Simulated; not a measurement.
# Nb: how conduction electrons shift the NMR lines

Nb in the cubic space group Fm3̄m. In a metal the field turns over some spins near the Fermi level, and their density at a nucleus adds to the field there. This was computed with PBE, by applying a field of 300 T to the spins on a 26 × 26 × 26 k-mesh and dividing the contact field by it.

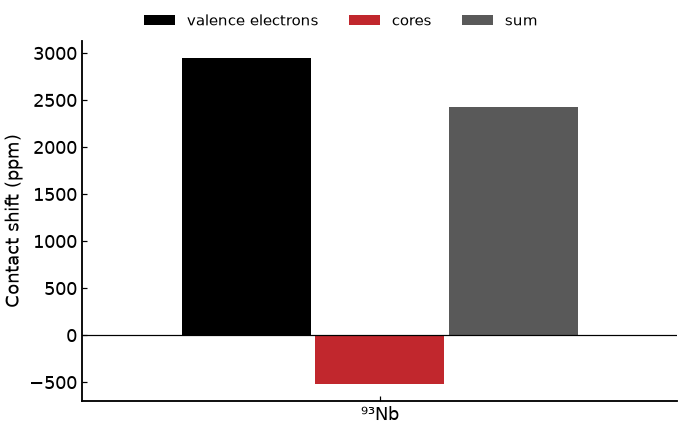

⁹³Nb has a contact shift of 2426 ppm (0.24 %). The orbital shift, which can be large in transition metals, isn't computed here. With only a 9 × 9 × 9 mesh the shift of Nb comes to 4435 ppm; such shifts need dense meshes. Nb normally takes another structure (Im3̄m).

The underlying crystal structure is not the ambient form of Nb, or its cell was measured under non-ambient conditions.

Measured cost of this study's runs, whether or not they are used above (PBE, spin-polarised, Nb, 1 atom, cutoff 420 eV), all on 4 threads of Arm Neoverse V2, shared host:

| run | k-mesh | wall time |
| --- | --- | --- |
| SCF, fields at the nuclei and DOS | 26×26×26 | 5.9 s |
| SCF and fields at the nuclei | 9×9×9 | 1.1 s |
